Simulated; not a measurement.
# How LiBr expands on heating

LiBr, cubic, space group Fm3̄m (No. 225), a = 5.310 Å. Computed with LDA phonons from the program in the quasi-harmonic approximation.

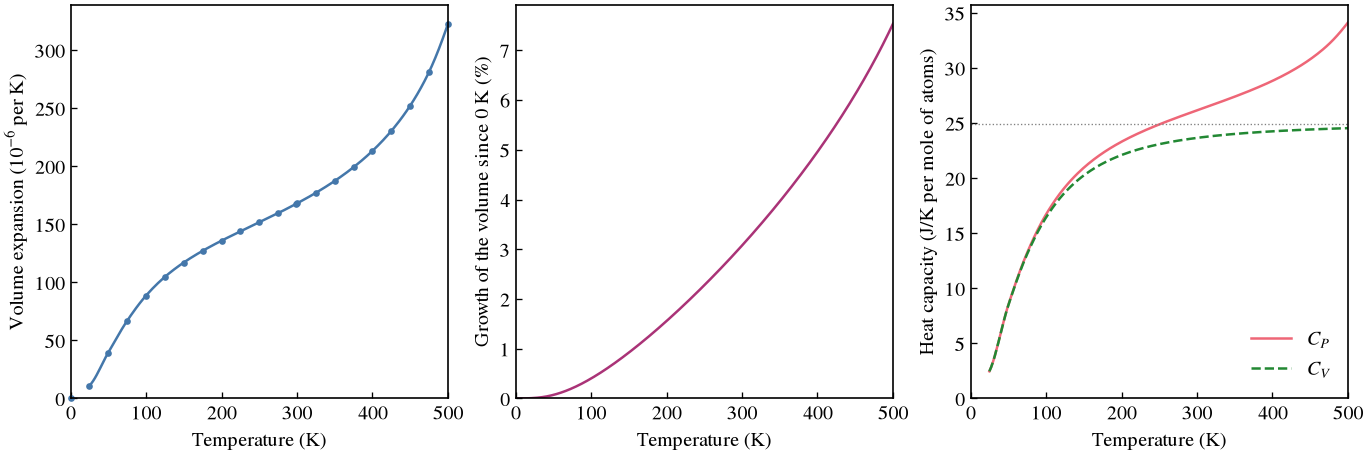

At 300 K the volume grows by 168.0 × 10⁻⁶ per kelvin, which is 56.0 × 10⁻⁶ for a length. From 0 to 500 K the volume grows by 7.53 % in all. At 500 K the heat capacity at constant pressure exceeds that at constant volume by 9.6 J/K per mole of atoms. The quasi-harmonic approximation behind this lets the phonons depend on the volume and on nothing else, which fails near melting.

Measured cost: 6.3 min on 4 threads of Arm Neoverse V1, shared host (DFPT phonons and thermal expansion, LDA, LiBr, 2 atoms, k-mesh 8×8×8, cutoff 487.2 eV, q-mesh 4×4×4).
